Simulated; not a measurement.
# Infrared lines of BaTe

BaTe in the cubic space group Fm3̄m, a = 7.065 Å. The modes were computed with PBE by linear response (a plane-wave cutoff of 420 eV and 8 × 8 × 8 k-points), at the computed lattice constants. Each line is drawn with a width of 4 cm⁻¹, chosen for the plot; the lines are those of transverse modes, and the longitudinal ones of polar modes lie higher.

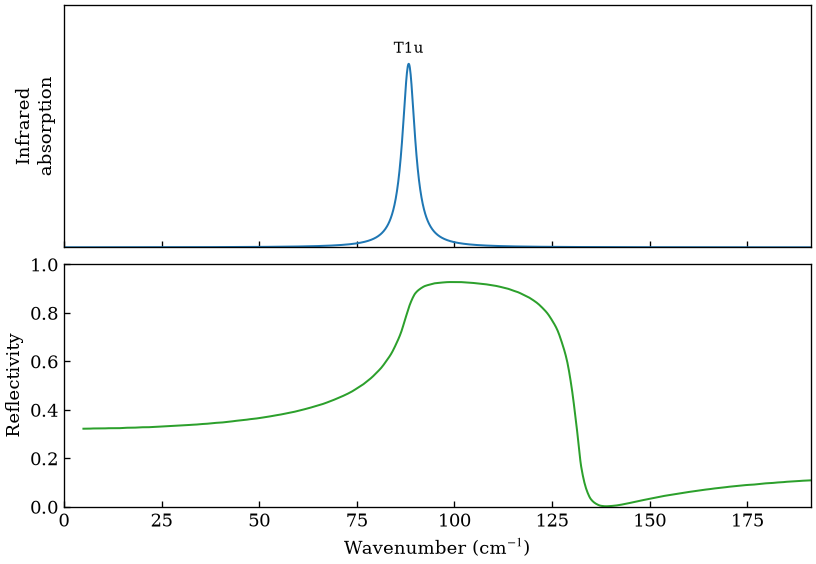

With two atoms in the primitive cell there are 3 optical modes. The two transverse ones lie at 88.3 cm⁻¹; the longitudinal one is lifted by its electric field. The vibrations raise the dielectric constant from 5.90 (electrons alone) to 13.12. By the Lyddane–Sachs–Teller relation the longitudinal partner of the single infrared mode then lies at 132 cm⁻¹. More than 80 % of the light is reflected from about 90 to 125 cm⁻¹: the reststrahlen band. The reflectivity treats each mode as an oscillator whose damping is assumed to be 2 % of its frequency. Away from the zone centre this structure has imaginary frequencies with PBE, so it isn't stable at this level.

Measured cost: 29 s on 4 threads of Arm Neoverse V1, shared host (DFPT phonons, PBE, BaTe, 2 atoms, k-mesh 8×8×8, cutoff 420 eV).
